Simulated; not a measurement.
# BeB₂: crystal structure

BeB₂ (space group P6/mmm, No. 191); a = 2.921 Å and c = 2.855 Å. The picture shows the structure after relaxing cell and atoms with PBEsol.

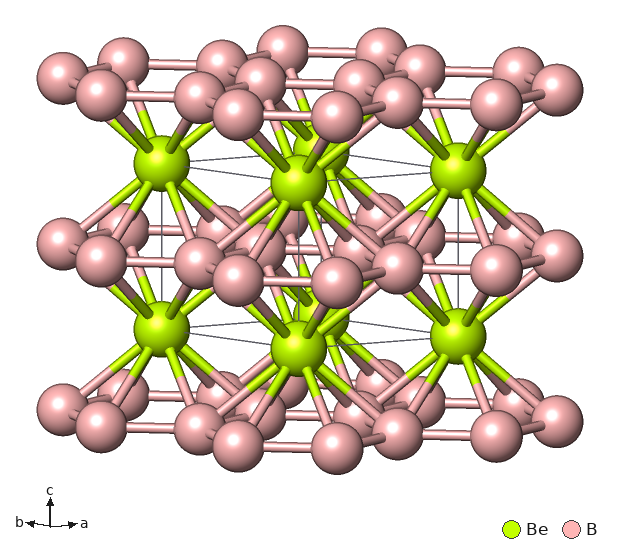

The frame is the conventional cell. Atoms beyond the cell are drawn where they complete the neighbours of those inside.

Each Be has twelve B neighbours, 2.21 Å away. Each B is bound to three B and six Be. The bonds link all atoms into one three-dimensional net.

With 1 formula unit in a cell of 21.1 Å³ the density is 2.41 g/cm³. The structure is taken as given: this run doesn't tell whether it is the form that the compound takes at room conditions.

Cost of the run (cell relaxation, PBEsol, BeB2, 3 atoms, k-mesh 15×15×16, cutoff 420 eV): 3.5 s of wall time on 4 threads of Arm Neoverse V1, shared host.
